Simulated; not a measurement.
# A series of single points on ZrS2

System: ZrS2 (C2/m, 6 atoms in the cell).
Method: DFT PBE+D3(BJ), scalar-relativistic, plane waves, PAW, PAW set soft_1, no spin polarisation.

The 7 runs differ only in the geometry, by a shift of atoms along one path in a fixed cell. The shift s is measured from run 4: S4 moves along the Cartesian direction (0.00, −0.17, −0.98), and Zr1, Zr2, S3, S5 and S6 with it in fixed proportion. The structure derives from an entry of the Crystallography Open Database.

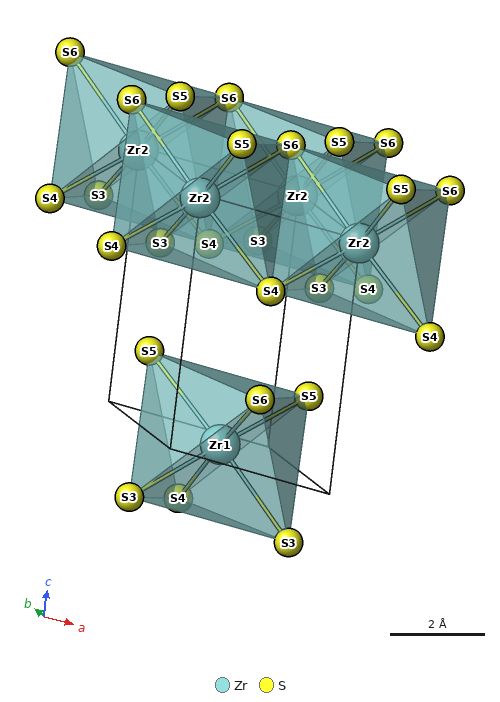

Figure 1. The structure of run 4 (polyhedral view of the cell of the calculation, seen slightly off an axis; polyhedra are completed across the faces of the cell; atoms are numbered from 1 in the order of the input).

**Input of run 4**
```yaml
crystal:
  lattice:
    - [-3.6357706482, 0.0, 0.0]
    - [0.0, 6.2973394873, 0.0]
    - [1.8178853241, -3.1486697437, -5.7218809119]
  atoms:
    - { symbol: Zr, position: [0.5065487911, 0.5053854901, 0.0130975822] }
    - { symbol: Zr, position: [-0.0065487911, -0.0053854901, -0.0130975822] }
    - { symbol: S, position: [0.8740202823, 0.2131873162, 0.7480405645] }
    - { symbol: S, position: [0.3707476362, 0.698247269, 0.7414952725] }
    - { symbol: S, position: [0.1292523638, 0.801752731, 0.2585047275] }
    - { symbol: S, position: [0.6259797177, 0.2868126838, 0.2519594355] }
basis:
  ecutwfc: 420
kpoints:
  mp_grid: { grid: [8, 8, 8] }
hamiltonian:
  xc: pbe
  pseudopotentials: { kind: paw, paw: { folder: soft_1 } }
  dispersion: d3bj
scf:
  occupations: { method: gaussian, width: 0.05 }
output:
  forces: true
  stress: true
  eigenvalues: true
```

Command:
```bash
dft run input.yaml --threads 2 --pin off --max-ram 4096MiB --backend cpu --events-out ev --progress --plain --runs-dir out
```

Run 3 differs from it as follows:
```diff
-    - { symbol: Zr, position: [0.5065487911, 0.5053854901, 0.0130975822] }
-    - { symbol: Zr, position: [-0.0065487911, -0.0053854901, -0.0130975822] }
-    - { symbol: S, position: [0.8740202823, 0.2131873162, 0.7480405645] }
-    - { symbol: S, position: [0.3707476362, 0.698247269, 0.7414952725] }
-    - { symbol: S, position: [0.1292523638, 0.801752731, 0.2585047275] }
-    - { symbol: S, position: [0.6259797177, 0.2868126838, 0.2519594355] }
+    - { symbol: Zr, position: [0.506162396, 0.5022976378, 0.0123247919] }
+    - { symbol: Zr, position: [-0.006162396, -0.0022976378, -0.0123247919] }
+    - { symbol: S, position: [0.8761118538, 0.2146129916, 0.7522237076] }
+    - { symbol: S, position: [0.3686560647, 0.6968215936, 0.7373121294] }
+    - { symbol: S, position: [0.1313439353, 0.8031784064, 0.2626878706] }
+    - { symbol: S, position: [0.6238881462, 0.2853870084, 0.2477762924] }
```

**Results, with one run withheld**

| run | shift s of S4 (Å) | free energy per atom, from the lowest run given (meV) | pressure (GPa) | gap on the mesh (eV) | force along the path (eV/Å) |
| --- | --- | --- | --- | --- | --- |
| 1 | −0.0730 | 37.32 | 0.68 | 0.70 | 6.179 |
| 2 | −0.0487 | 16.54 | 0.28 | 0.70 | 4.092 |
| 3 | −0.0243 | ? | ? | ? | ? |
| 4 | 0.0000 | 0.00 | −0.08 | 0.69 | −0.003 |
| 5 | 0.0243 | 4.11 | −0.05 | 0.69 | −2.027 |
| 6 | 0.0487 | 16.49 | 0.13 | 0.69 | −4.063 |
| 7 | 0.0730 | 37.08 | 0.45 | 0.68 | −6.107 |

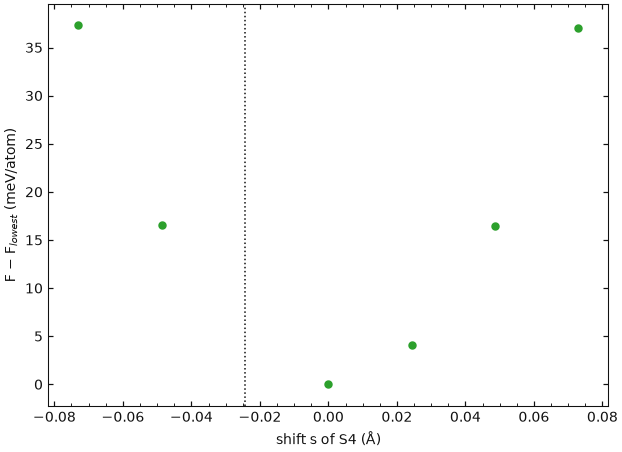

Figure 2. Free energy per atom of the runs given; the dotted line marks run 3.

Estimate the energy of run 3 from the others.

A cubic polynomial in the coordinate, fitted to the 6 runs given, misses them by at most 0.03 meV per atom. With x = s − 0.0040, it reads F = 0.090727 + 56.302 x + 6978.3 x² − 395.17 x³ (meV per atom). At run 3 it gives 4.10 meV per atom, and the run itself gives 4.10. The slope of the fit gives a force −dF/ds of 2.038 eV/Å along the path (summed over the atoms that move), and the printed forces give 2.030 eV/Å. The fit has its minimum at s = 0.0000 Å.

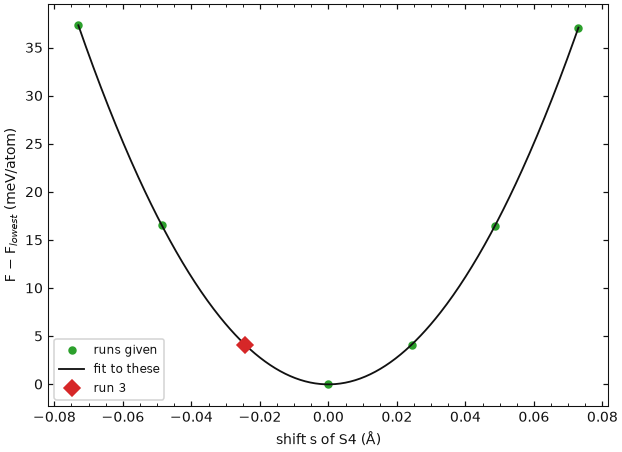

Figure 3. The fit and the withheld run.

**Output, shortened to warnings, some set-up lines, iterations and results (run 3)**
```
Basis set: ecut = 420 eV, 2531 PW (Γ), exchange–correlation on 50×90×96 points (8 copies of the dense FFT grid, shifted against one another)
Symmetry: 4 space group operations
k-points: 150 of 512
Initial density: superposition of atomic densities (chi_scale 0.1, normalization cell, long waves kept (reshape's long-wave potential 0.05 eV rms))
[...]
SCF iter   1: F=—  HF=-11989.734491 eV  |F-HF|=—  |Δ(HF+E_count)|=         —  Δρ=5.03e-2  dr2=1.13e1  ethr=3.10e-3  ⟨swp⟩=7.0  Hψ=23078  notcnv=0
SCF iter   2: F=—  HF=-11987.759134 eV  |F-HF|=—  |Δ(HF+E_count)|=    1.98e0  Δρ=2.26e-2  dr2=1.63e0  ethr=3.10e-3  ⟨swp⟩=3.0  Hψ=8805  notcnv=0  defer=233
SCF iter   3: F=—  HF=-11987.379058 eV  |F-HF|=—  |Δ(HF+E_count)|=   3.80e-1  Δρ=9.07e-3  dr2=2.56e-1  ethr=3.10e-3  ⟨swp⟩=2.0  Hψ=6733  notcnv=0  defer=233
SCF iter   4: F=—  HF=-11987.344437 eV  |F-HF|=—  |Δ(HF+E_count)|=   3.46e-2  Δρ=3.21e-3  dr2=1.76e-2  ethr=5.33e-4  ⟨swp⟩=2.4  Hψ=6778  notcnv=0  defer=233
SCF iter   5: F=—  HF=-11987.350264 eV  |F-HF|=—  |Δ(HF+E_count)|=   5.83e-3  Δρ=6.54e-4  dr2=1.05e-3  ethr=3.67e-5  ⟨swp⟩=2.0  Hψ=6179  notcnv=0  defer=83
SCF iter   6: F=—  HF=-11987.351474 eV  |F-HF|=—  |Δ(HF+E_count)|=   1.21e-3  Δρ=1.58e-4  dr2=3.60e-5  ethr=2.19e-6  ⟨swp⟩=2.0  Hψ=6702  notcnv=0  defer=83
SCF iter   7: F=—  HF=-11987.351533 eV  |F-HF|=—  |Δ(HF+E_count)|=   5.91e-5  Δρ=3.89e-5  dr2=2.75e-6  ethr=7.50e-8  ⟨swp⟩=2.0  Hψ=6831  notcnv=0  defer=83
SCF iter   8: F=—  HF=-11987.351538 eV  |F-HF|=—  |Δ(HF+E_count)|=   4.70e-6  Δρ=1.48e-5  dr2=4.14e-7  ethr=5.73e-9  ⟨swp⟩=2.0  Hψ=6672  notcnv=0  defer=83
SCF iter   9: F=-11987.351538 eV  HF=-11987.351538 eV  |F-HF|=8.94e-9  |Δ(HF+E_count)|=   3.66e-7  Δρ=4.49e-6  dr2=3.80e-8  ethr=2.08e-10  ⟨swp⟩=10.9  Hψ=22368  notcnv=0
SCF 1 converged in 9 iterations: F = -11987.351538 eV  dr2 = 3.80e-8
SCF converged after 9 iterations
Free energy (F): -11987.351538 eV
Harris-Foulkes:  -11987.351538 eV  (|F-HF|=8.94e-9)
Internal energy: -11987.351538 eV  (E = F + TS)
E sigma→0 (E₀):  -11987.351538 eV
Fermi energy:    8.103243 eV
--- Per-component energies (eV) ---
  E_band       = -305.496905
  E_kinetic    = 1055.644707
  E_local      = -2422.261329  (includes V_loc(G=0)·N_el)
  E_nonlocal   = 283.512420
  E_hartree    = 851.385061
  E_xc         = -667.286323
  E_vxc        = -699.172918  (∫ρ·V_xc dr)
  E_paw        = -8360.875888  (= ΣΔE_a)
  E_vpaw       = -225.990044  (= ΣTr[D̂ρ^β])
  E_aug_tail   = -0.000048  (compensation charges beyond the density's cutoff)
  E_ewald      = -2725.291325
  E_disp       = -2.178814  (pairwise vdW)
  E_smearing   = -0.000000  (= −TS)
  E_closure    = -0.000000  (closes the sum)
  Σ components = -11987.351538   (vs F -11987.351538, Δ=0.00e0)
--- Forces (eV/Å), atoms counted from 1 ---
  atom   1  Zr    -0.00000000     0.59301800    -0.03806956
  atom   2  Zr     0.00000000    -0.59301800     0.03806956
  atom   3  S      0.00000000     0.06752840     0.29337606
  atom   4  S      0.00000000     0.00187145    -0.29695303
  atom   5  S     -0.00000000    -0.00187145     0.29695303
  atom   6  S     -0.00000000    -0.06752840    -0.29337606
  max |Σ_I F_I| component: 5.55e-17 eV/Å
--- Stress (GPa, compression-positive) ---
       -0.037883      -0.000000      -0.000000
       -0.000000       0.158745       0.150177
       -0.000000       0.150177      -0.026118
  P = ⅓ Tr σ = 0.0316 GPa (0.316 kbar)
```

Cost: 7 timed runs behind this (PBE+D3(BJ) single point; inputs of 6 atoms) needed 33 to 35 s of wall time each (median 34 s), on 2 threads of Arm Neoverse N1. The hosts were shared, and the program was a development build.
